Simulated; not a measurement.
# CrO₂: how its magnetic order melts

CrO₂ (space group P4₂/mnm, No. 136), a = 4.421 Å and c = 2.917 Å. Exchange couplings were computed with PBEsol+U (a plane-wave cutoff of 420 eV and 8 × 8 × 10 k-points), with U = 3.5 eV on Cr d, in the ferromagnetic state. A classical Heisenberg model with these couplings (pairs out to 6.3 Å, 720 spins in a periodic cell) was then sampled by Monte Carlo. The order parameter is 1 when all spins follow the pattern of the state that the couplings come from.

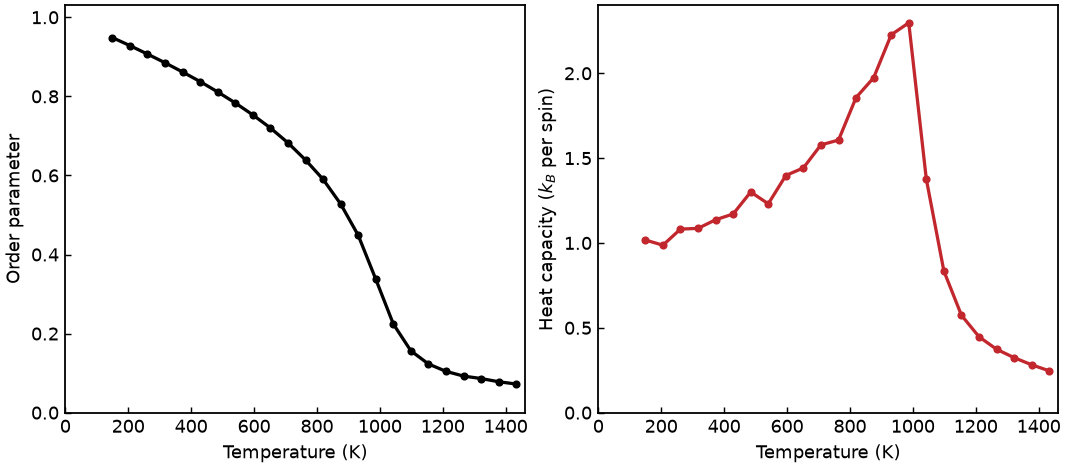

The heat capacity is highest at 987 K, and the order parameter falls through one half at 895 K. Mean-field theory with the same couplings gives 1247 K, 26 % more: it leaves out fluctuations, and the small cell moves the peak down by a few per cent too. The measured Curie temperature is about 393 K (arXiv:cond-mat/0701671); the peak computed here lies 151 % above it.

Run time: 23 min on 4 threads of Arm Neoverse V2, shared host (SCF, exchange couplings and bands, from a saved state, PBEsol+U, spin-polarised, CrO2, 6 atoms, k-mesh 8×8×10, cutoff 420 eV). The earlier runs whose files it reads are not counted.
